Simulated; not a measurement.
Run report: TiNb11O30 (charge −1), single-point calculation (part 1 of 2)

- system: TiNb11O30 (defect cell, 42 atoms in the cell, total charge −1)
- method: DFT PBE, scalar-relativistic, plane waves, PAW, spin-polarised

The structure derives from a Materials Project entry.

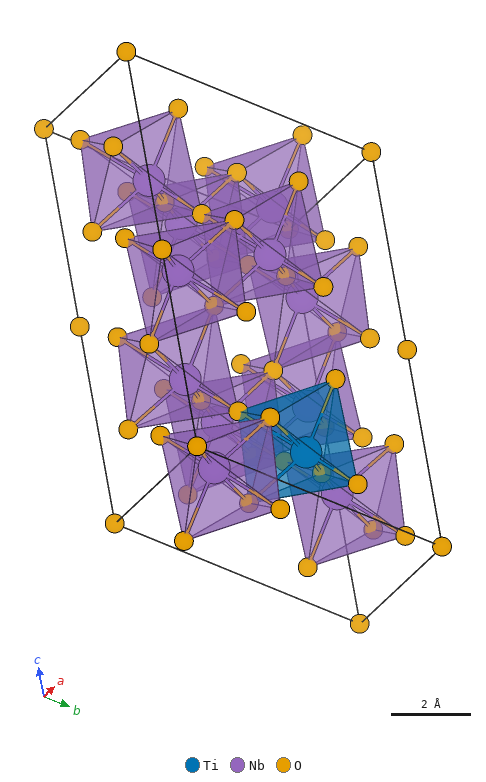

The input geometry (polyhedral view of the cell of the calculation, seen at an oblique angle; polyhedra are completed across the faces of the cell). An atom can appear more than once, as a periodic image.

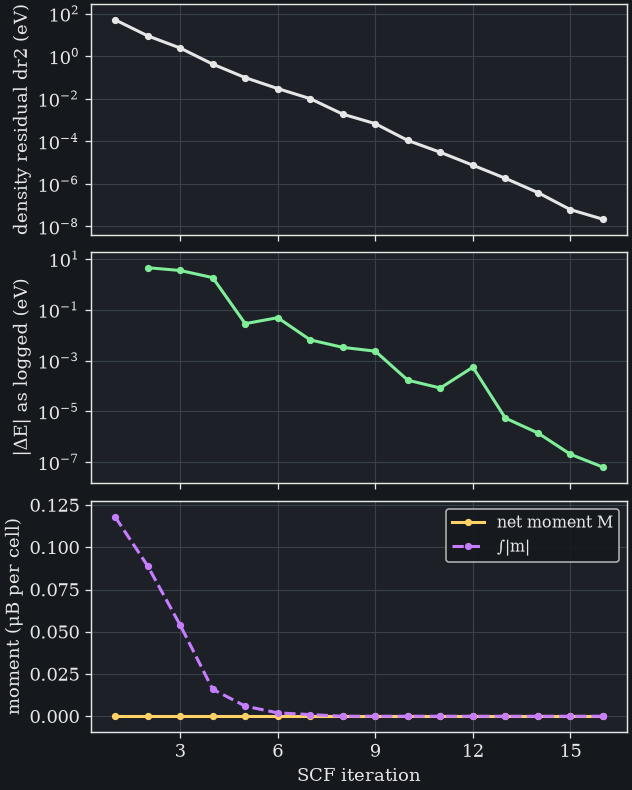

Convergence of the self-consistent field: density residual dr2, size of the energy change and magnetic moment against the SCF iteration. The residual falls at every step. The net moment stays at 0.0 μB per cell, and ∫|m| falls to zero.

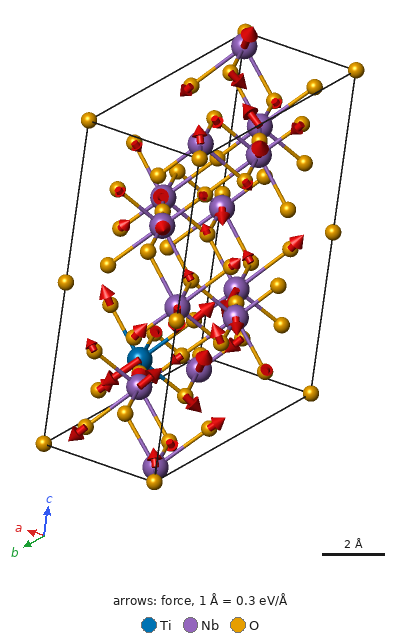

Forces on the atoms as red arrows (ball-and-stick view of the cell of the calculation, seen at an oblique angle); the smallest are left out. The largest act on Ti1 (0.46 eV/Å); Nb2 (0.39 eV/Å); Nb3 (0.36 eV/Å); Nb7 (0.34 eV/Å), among others. Atoms are counted from 1 in the order of the input and aren't labelled in the picture. The geometry is not a stationary point of this energy.

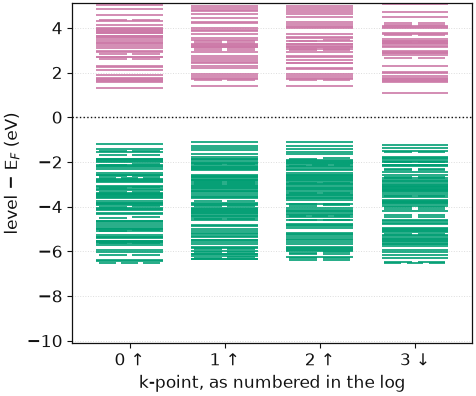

Kohn–Sham levels near the Fermi level (dotted) at the few k-points that the log prints; levels within 0.02 eV of each other stand side by side. Among these points the highest filled and lowest empty levels are 2.19 eV apart, which is the gap on the mesh.

The input that produced these results follows, with the program's output.

Input
```yaml
crystal:
  lattice:
    - [-6.444901, -1.929412, -4.018187]
    - [6.562584, -1.929412, -4.018187]
    - [-0.117684, -7.717648, 8.036373]
  atoms:
    - { symbol: Ti, position: [0.8393396678, 0.5424963869, 0.1546054278], spin: 0.2 }
    - { symbol: Nb, position: [0.1665987162, 0.8735648291, 0.4870476638] }
    - { symbol: Nb, position: [0.5019577028, 0.2107254318, 0.3207680521] }
    - { symbol: Nb, position: [0.5012793174, 0.2084911355, 0.8250209347] }
    - { symbol: Nb, position: [0.8333352002, 0.5416535126, 0.6564348678] }
    - { symbol: Nb, position: [0.1631227813, 0.8733259321, 0.9927352457] }
    - { symbol: Nb, position: [0.830903296, 0.128800798, 0.0118304004] }
    - { symbol: Nb, position: [0.164372566, 0.4604968308, 0.341902845] }
    - { symbol: Nb, position: [0.5069700856, 0.787513986, 0.1766557828] }
    - { symbol: Nb, position: [0.4974905865, 0.7917166569, 0.6773797648] }
    - { symbol: Nb, position: [0.8324968874, 0.1246454954, 0.5098556136] }
    - { symbol: Nb, position: [0.1657160666, 0.4578964056, 0.8446407601] }
    - { symbol: O, position: [0.9818188058, 0.6843287119, 0.0819938768], spin: 0.2 }
    - { symbol: O, position: [0.3191227734, 0.0235889993, 0.4163443859] }
    - { symbol: O, position: [0.6522287397, 0.3554072601, 0.2475832174] }
    - { symbol: O, position: [0.6482783407, 0.352530774, 0.7479070296] }
    - { symbol: O, position: [0.9839016232, 0.6880535859, 0.5827557497] }
    - { symbol: O, position: [0.3127457778, 0.0176180918, 0.9161712791] }
    - { symbol: O, position: [0.6804449437, 0.9807385814, 0.0854013203] }
    - { symbol: O, position: [0.0175780062, 0.3142314, 0.4179927411] }
    - { symbol: O, position: [0.3538419292, 0.6458555752, 0.2530089036] }
    - { symbol: O, position: [0.3485989782, 0.6447630837, 0.7515428007] }
    - { symbol: O, position: [0.6836905833, 0.9796194952, 0.5849742787] }
    - { symbol: O, position: [0.0146169234, 0.3096672044, 0.9172046212] }
    - { symbol: O, position: [-0.003027223, 5.78606e-05, 0.0012293671] }
    - { symbol: O, position: [0.3338499882, 0.3351951204, 0.3321586458] }
    - { symbol: O, position: [0.6700074363, 0.6666184083, 0.1661388897], spin: 0.2 }
    - { symbol: O, position: [0.6661760156, 0.6667729033, 0.6668307782] }
    - { symbol: O, position: [-2.88789e-05, 0.0004299696, 0.4996172211] }
    - { symbol: O, position: [0.3318858549, 0.3323942686, 0.8336669703] }
    - { symbol: O, position: [0.314140732, 0.6813754304, 0.0012640186] }
    - { symbol: O, position: [0.6497273803, 0.017649763, 0.333458873] }
    - { symbol: O, position: [0.9824180146, 0.3512876484, 0.1664369295] }
    - { symbol: O, position: [0.9809724399, 0.3505920716, 0.6671795042] }
    - { symbol: O, position: [0.3155306739, 0.6845148333, 0.5007511866] }
    - { symbol: O, position: [0.6466658047, 0.0158579051, 0.8338859461] }
    - { symbol: O, position: [0.3504982365, 0.9844786718, 0.1664574147] }
    - { symbol: O, position: [0.6865633572, 0.317756375, 0.499092589] }
    - { symbol: O, position: [0.0223124387, 0.6522729371, 0.3325009578], spin: 0.2 }
    - { symbol: O, position: [0.0170801131, 0.6481917839, 0.8334577645] }
    - { symbol: O, position: [0.3519384956, 0.9816698746, 0.6665537758] }
    - { symbol: O, position: [0.6852924345, 0.3158789363, 0.9983246029], spin: 0.2 }
magnetization:
  spin_polarized: true
total_charge: -1
basis:
  ecutwfc: 420
  fft_grid_basis: typed
kpoints:
  mp_grid: { grid: [2, 2, 1] }
hamiltonian:
  xc: pbe
  pseudopotentials: { kind: paw }
scf:
  occupations: { method: gaussian, width: 0.05 }
output:
  forces: true
  stress: false
  eigenvalues: true
  bader: true
  write_density: true
  volumetric_format: npy
  populations: true
```

Launch command:
```bash
dft run input.yaml --threads 4 --pin off --max-ram 10240MiB --backend cpu --events-out ev --progress --plain --runs-dir out
```

Log
```
Engine: dft, aarch64-unknown-linux-gnu
Pseudopotentials: kind: paw
Pseudopotential: Ti, paw, valence charge 12, recommended cutoff 420 eV (normal), Ti.paw
Pseudopotential: Nb, paw, valence charge 13, recommended cutoff 420 eV (normal), Nb.paw
Pseudopotential: O, paw, valence charge 6, recommended cutoff 420 eV (normal), O.paw
Functional definition: PBE
  parameter kappa = 0.804
  parameter beta = 0.06672455060314922
  exchange = pbe_x(kappa = kappa, mu = beta*pi^2/3)
  correlation = pbe_c(beta = beta)
Crystal: 42 atoms, lattice volume = 605.062 Å³
Basis set: ecut = 420 eV, 11793 PW (Γ), exchange–correlation on 108×108×150 points (8 copies of the dense FFT grid, shifted against one another)
Bands: 211, of which v1, the nominal top of the filled ones, is band 168 counted from 1 (167 counted from 0)
Symmetry: 1 space group operations
Space group: P1 (ITA 1), of the structure as read, at distance tolerance 8.5e-5 Å
Magnetic group: BNS 1.1 (UNI 1), of the structure as read, at distance tolerance 8.5e-5 Å
k-points: 4
Non-local potential: Ti, projectors of the file, l = 0: 3, l = 1: 2, l = 2: 3, l = 3: 1
Non-local potential: Nb, projectors of the file, l = 0: 3, l = 1: 2, l = 2: 2, l = 3: 1
Non-local potential: O, projectors of the file, l = 0: 2, l = 1: 2, l = 2: 1
PAW form: soft (Blöchl's): semilocal exchange-correlation on the pseudo side does not see the compensation charge
PAW one-centre angular grid: Ti, 590 points (default); XC on 64 Gauss nodes
PAW one-centre angular grid: Nb, 590 points (default); XC on 64 Gauss nodes
PAW one-centre angular grid: O, 110 points (default); XC on 64 Gauss nodes
Initial density: superposition of atomic densities (chi_scale 0.1, normalization cell, long waves kept (reshape's long-wave potential 0.05 eV rms))
Starting moments: Σ|m| = 1 μB on 5 of 42 sites
Initial wavefunctions: pseudopotential atomic-orbital guess
Functional: x = pbe(κ = 0.804, μ = 0.2195149727645171), c = pbe(β = 0.06672455060314922)
SCF iter   1: F=—  HF=-69627.483878 eV  |F-HF|=—  |Δ(HF+E_count)|=         —  Δρ=4.46e-2 (↑4.40e-2 ↓4.46e-2)  dr2=5.12e1  dr2_m=1.33e-1  M=0.000 μB ∫|m|=0.118 μB  β_m=0.30  ethr=3.10e-3  ⟨swp⟩=4.9  Hψ=6251  notcnv=0  defer=169
Mixer restart at iter 1: flushing history
preconditioner: auto → Resta (q_TF=auto, 2.474 Å⁻¹)  ε∞=5.2  [insulator: Δε(μ)=2.087 eV  Ē_g=11.425 eV  σ=0.050 eV  W_gap=1.00  n_scr=152 (ndim 8)  ℏωp=23.4 eV  f_vac=0.095  D(μ)=0.00/eV (n_scr^D=0)  ε∞_Penn≈5.2]
spin=Collinear: Resta preconditioning applied to the charge; magnetization (m = ρ↑ − ρ↓) channel mixes plain (no charge-response kernel on spin).
SCF iter   2: F=—  HF=-69622.976067 eV  |F-HF|=—  |Δ(HF+E_count)|=    4.51e0  Δρ=2.29e-2 (↑2.18e-2 ↓2.29e-2)  dr2=9.07e0  dr2_m=7.03e-2  M=0.000 μB ∫|m|=0.089 μB  β_m=0.38  ethr=3.10e-3  ⟨swp⟩=2.0  Hψ=2936  notcnv=0  defer=277
SCF iter   3: F=—  HF=-69626.487868 eV  |F-HF|=—  |Δ(HF+E_count)|=    3.51e0  Δρ=1.34e-2 (↑1.27e-2 ↓1.34e-2)  dr2=2.42e0  dr2_m=2.04e-2  M=0.000 μB ∫|m|=0.054 μB  β_m=0.65  ethr=2.70e-3  ⟨swp⟩=2.0  Hψ=2475  notcnv=0  defer=277
SCF iter   4: F=—  HF=-69628.331767 eV  |F-HF|=—  |Δ(HF+E_count)|=    1.84e0  Δρ=4.40e-3 (↑4.40e-3 ↓4.32e-3)  dr2=4.24e-1  dr2_m=8.24e-5  M=0.000 μB ∫|m|=0.016 μB  β_m=0.61  ethr=7.22e-4  ⟨swp⟩=2.4  Hψ=2815  notcnv=0  defer=277
SCF iter   5: F=—  HF=-69628.303334 eV  |F-HF|=—  |Δ(HF+E_count)|=   2.84e-2  Δρ=1.95e-3 (↑1.95e-3 ↓1.93e-3)  dr2=9.83e-2  dr2_m=2.64e-5  M=0.000 μB ∫|m|=0.006 μB  β_m=0.70  ethr=1.26e-4  ⟨swp⟩=2.1  Hψ=2697  notcnv=0  defer=284
SCF iter   6: F=—  HF=-69628.352010 eV  |F-HF|=—  |Δ(HF+E_count)|=   4.87e-2  Δρ=9.19e-4 (↑9.19e-4 ↓9.19e-4)  dr2=3.01e-2  dr2_m=2.10e-6  M=0.000 μB ∫|m|=0.002 μB  β_m=0.67  ethr=2.93e-5  ⟨swp⟩=2.0  Hψ=2534  notcnv=0  defer=284
SCF iter   7: F=—  HF=-69628.358528 eV  |F-HF|=—  |Δ(HF+E_count)|=   6.52e-3  Δρ=5.25e-4 (↑5.25e-4 ↓5.24e-4)  dr2=1.01e-2  dr2_m=3.18e-7  M=0.000 μB ∫|m|=0.001 μB  β_m=0.67  ethr=8.95e-6  ⟨swp⟩=2.0  Hψ=2486  notcnv=0  defer=284
SCF iter   8: F=—  HF=-69628.361839 eV  |F-HF|=—  |Δ(HF+E_count)|=   3.31e-3  Δρ=1.98e-4 (↑1.95e-4 ↓1.98e-4)  dr2=1.89e-3  dr2_m=1.26e-7  M=0.000 μB ∫|m|=0.000 μB  β_m=0.77  ethr=3.00e-6  ⟨swp⟩=2.0  Hψ=2424  notcnv=0  defer=284
SCF iter   9: F=—  HF=-69628.364193 eV  |F-HF|=—  |Δ(HF+E_count)|=   2.35e-3  Δρ=1.63e-4 (↑1.63e-4 ↓1.62e-4)  dr2=6.75e-4  dr2_m=1.92e-8  M=0.000 μB ∫|m|=0.000 μB  β_m=0.67  ethr=5.64e-7  ⟨swp⟩=2.0  Hψ=2520  notcnv=0  defer=284
SCF iter  10: F=—  HF=-69628.364362 eV  |F-HF|=—  |Δ(HF+E_count)|=   1.69e-4  Δρ=6.44e-5 (↑6.44e-5 ↓6.32e-5)  dr2=1.10e-4  dr2_m=1.42e-8  M=0.000 μB ∫|m|=0.000 μB  β_m=0.67  ethr=2.01e-7  ⟨swp⟩=2.0  Hψ=2570  notcnv=0  defer=284
SCF iter  11: F=—  HF=-69628.364445 eV  |F-HF|=—  |Δ(HF+E_count)|=   8.33e-5  Δρ=3.34e-5 (↑3.31e-5 ↓3.34e-5)  dr2=3.05e-5  dr2_m=9.33e-9  M=0.000 μB ∫|m|=0.000 μB  β_m=0.67  ethr=3.26e-8  ⟨swp⟩=2.0  Hψ=2936  notcnv=0  defer=284
SCF iter  12: F=—  HF=-69628.363895 eV  |F-HF|=—  |Δ(HF+E_count)|=   5.49e-4  Δρ=1.72e-5 (↑1.72e-5 ↓1.71e-5)  dr2=7.56e-6  dr2_m=2.30e-9  M=0.000 μB ∫|m|=0.000 μB  β_m=0.69  ethr=9.07e-9  ⟨swp⟩=2.0  Hψ=2936  notcnv=0  defer=284
SCF iter  13: F=—  HF=-69628.363901 eV  |F-HF|=—  |Δ(HF+E_count)|=   5.45e-6  Δρ=8.26e-6 (↑8.26e-6 ↓8.07e-6)  dr2=1.83e-6  dr2_m=4.25e-10  M=0.000 μB ∫|m|=0.000 μB  β_m=0.67  ethr=2.25e-9  ⟨swp⟩=2.0  Hψ=2444  notcnv=0  defer=284
SCF iter  14: F=—  HF=-69628.363902 eV  |F-HF|=—  |Δ(HF+E_count)|=   1.42e-6  Δρ=3.84e-6 (↑3.81e-6 ↓3.84e-6)  dr2=3.90e-7  dr2_m=4.04e-11  M=0.000 μB ∫|m|=0.000 μB  β_m=0.65  ethr=5.43e-10  ⟨swp⟩=2.0  Hψ=2516  notcnv=0  defer=284
SCF iter  15: F=—  HF=-69628.363903 eV  |F-HF|=—  |Δ(HF+E_count)|=   2.06e-7  Δρ=1.43e-6 (↑1.40e-6 ↓1.43e-6)  dr2=6.17e-8  dr2_m=3.86e-12  M=0.000 μB ∫|m|=0.000 μB  β_m=0.72  ethr=1.16e-10  ⟨swp⟩=2.0  Hψ=2564  notcnv=0  defer=284
SCF iter  16: F=-69628.363903 eV  HF=-69628.363903 eV  |F-HF|=3.11e-9  |Δ(HF+E_count)|=   6.44e-8  Δρ=8.60e-7 (↑8.60e-7 ↓8.57e-7)  dr2=2.19e-8  dr2_m=7.34e-14  M=0.000 μB ∫|m|=0.000 μB  ethr=1.84e-11  ⟨swp⟩=9.4  Hψ=7091  notcnv=0
SCF 1 converged in 16 iterations: F = -69628.363903 eV  dr2 = 2.19e-8
  greatest PAW one-centre occupation: 0.999 electrons in one spin orbital (limit 2), on the Ti atom at site 0 (counted from 0), in its partial waves of l = 0
WARN: the starting moments were not kept: the SCF closed with an absolute magnetisation of 8.7e-7 μB, where they sum to 1 μB in size (5 sites). That is at most 0.1 of that sum. Measured as dr2_m measures the in/out step, that magnetisation stands 2.0e-14 eV from none, at or under the dr2_threshold of 1.0e-7 eV: it is no larger than a step whose dr2_m would equal this threshold. The system may hold no moment; this SCF shows only that its start led to no more than that. To try another start: raise the starting moments (crystal.atoms[].spin, magnetization.per_species, magnetization.initial_magnetization, or on a non-collinear deck that types none of these the spinor_matrix: blocks that start its atoms; where the total moment is fixed, keep their sum and leave initial_magnetization as it is; typed ones take the place of any that the run laid by itself, positive ones on a crystal's lanthanoids without a Hubbard term where scf.initial_density.shell_occupations: [] is typed) or, if the notice of its spin-set hold's release reads "site moments contracting" or "site moments show no strong build", lengthen the hold (scf.mixing.spin_hold: { on: { confirm: 4 } }). Each may lead to a state that holds a moment. A second SCF, from the converged charge density, with the starting moments and any scf.initial_density.shell_occupations laid on it anew, would have followed, and was not run: the deck does not ask for one (magnetization.retry_lost_moments is false, the default). To let it run, set magnetization.retry_lost_moments: true and run the deck again, where that key's refused combinations let it; where memory then withholds it, that run's warning says so.
SCF converged after 16 iterations
Magnetization: 0.0000 μB (168.0000 up, 168.0000 down)
Absolute magnetization: 0.0000 μB (∫|ρ↑−ρ↓|, with the PAW one-centre terms)
Spin contamination: 0.0000 ħ² per cell (⟨S²⟩ above its minimum at these occupations)
Per-site moments (μB) at R_I (Å): [(3.608632269183233e-8, 0.7120242084746972), (6.8828379490688866e-9, 0.7360348326238474), (-1.6901459526602545e-8, 0.7315076733227709), (8.21744122978769e-9, 0.7381658362812491), (-8.397980884829111e-9, 0.736471445323227), (4.018137657467697e-9, 0.7410479710788191), (1.7833930871723537e-9, 0.7387070991311677), (4.173743607642556e-9, 0.7381003522629037), (2.2521058139016515e-8, 0.7420356053398341), (-2.438788232580111e-9, 0.7362362098474429), (-8.096988169406962e-9, 0.7360655974258733), (-9.069821787957634e-9, 0.7367287129838537), (-2.126168493317923e-8, 0.7120242084746972), (-2.3171912585682965e-8, 0.7360348326238474), (1.8260674948187467e-8, 0.7315076733227709), (-2.2200559873370735e-8, 0.7381658362812491), (-5.774808660098455e-9, 0.736471445323227), (-1.0393112772085006e-8, 0.7410479710788191), (-1.5914261615091116e-8, 0.7387070991311677), (-1.247532953443964e-8, 0.7381003522629037), (-3.436689421869508e-8, 0.7420356053398341), (-7.788281094562288e-10, 0.7362362098474429), (-6.799809219660801e-9, 0.7360655974258733), (-2.856350042988719e-9, 0.7367287129838537), (4.723834952709495e-10, 0.7899369451483389), (4.242053079880928e-9, 0.7910125998610552), (-2.453371860380192e-8, 0.7673780788164656), (2.93152936207378e-9, 0.7894971610056247), (-6.213917704569652e-9, 0.7881110506330767), (-5.605199606247884e-9, 0.7878458780690533), (-1.7336259685138766e-8, 0.8258155440884457), (-1.4018718359603658e-8, 0.8248743061153713), (-6.957999023263621e-9, 0.8199140006651265), (-4.736943338313102e-9, 0.8309560878328388), (-7.290893245208696e-9, 0.8246820366589468), (-6.101521893355948e-9, 0.8268161028414271), (-4.961243447802599e-9, 0.820970935241183), (-6.450066525251245e-9, 0.8279277430968993), (-1.079971248764288e-8, 0.8155008324368508), (-9.058179181287748e-9, 0.8283039613209123), (-7.840711038277216e-9, 0.8364476271055998), (-8.702721843864012e-9, 0.8156431690901715)]
Free energy (F): -69628.363903 eV
Harris-Foulkes:  -69628.363903 eV  (|F-HF|=3.11e-9)
Internal energy: -69628.363903 eV  (E = F + TS)
E sigma→0 (E₀):  -69628.363903 eV
Fermi energy:    7.040546 eV
--- Per-component energies (eV) ---
  E_band       = -3050.796689
  E_kinetic    = 9841.701283
  E_local      = -28689.014196  (includes V_loc(G=0)·N_el)
  E_nonlocal   = 2706.736889
  E_hartree    = 10385.446464
  E_xc         = -4239.378861
  E_vxc        = -5282.338126  (∫ρ·V_xc dr)
  E_paw        = -39576.485442  (= ΣΔE_a)
  E_vpaw       = -2398.851509  (= ΣTr[D̂ρ^β])
  E_aug_tail   = 0.073529  (compensation charges beyond the density's cutoff)
  E_ewald      = -20057.443569
  E_smearing   = -0.000000  (= −TS)
  E_closure    = 0.000000  (closes the sum)
  E_deformation_potential = -14.098041  (in the stress; not in F)
  Σ components = -69628.363903   (vs F -69628.363903, Δ=0.00e0)
```

Time and hardware: a run of the calculation behind this (42 atoms in its input) took 2.1 min of wall time on 4 threads of Arm Neoverse V2, with a peak memory of 2.7 GiB. The host was shared with other jobs. The program was a development build.
